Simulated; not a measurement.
# Atoms in Lu₄Zr₃O₁₂

Lu₄Zr₃O₁₂, triclinic, space group P1̄ (No. 2), a = 6.266 Å, b = 6.287 Å, c = 6.434 Å, α = 99.8°, β = 98.9° and γ = 99.4°. This is the relaxed structure, by r²SCAN.

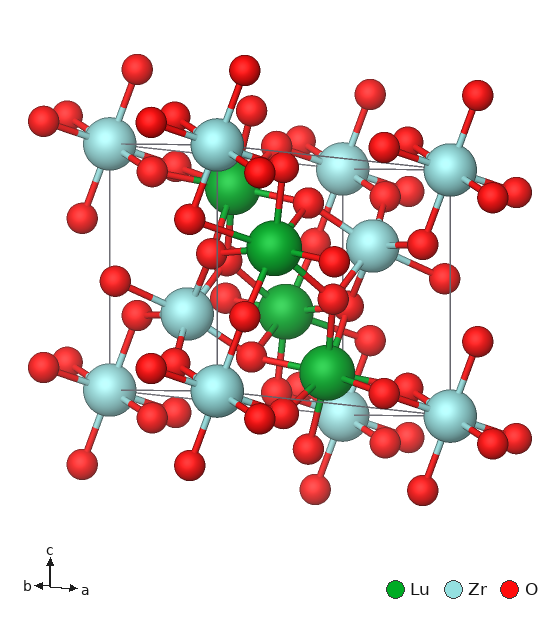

The frame is the conventional cell. Atoms beyond the cell are drawn where they complete the neighbours of those inside.

Around each Lu lie seven O, 2.17–2.54 Å away. Of the 3 Zr atoms in the cell, 1 has six O neighbours, 2.07–2.15 Å away, at the corners of a distorted octahedron. The other 2 have six O neighbours, 2.05–2.21 Å away. Taken together, the bonds run through the whole crystal in three dimensions.

With 1 formula unit in a cell of 242.0 Å³ the density is 8.00 g/cm³. Whether Lu₄Zr₃O₁₂ takes this structure at room conditions isn't tested here.

Run time: 7.4 min on 4 threads of Arm Neoverse V2, shared host (cell relaxation, r2SCAN, Lu4Zr3O12, 19 atoms, k-mesh 5×5×5, cutoff 500 eV).
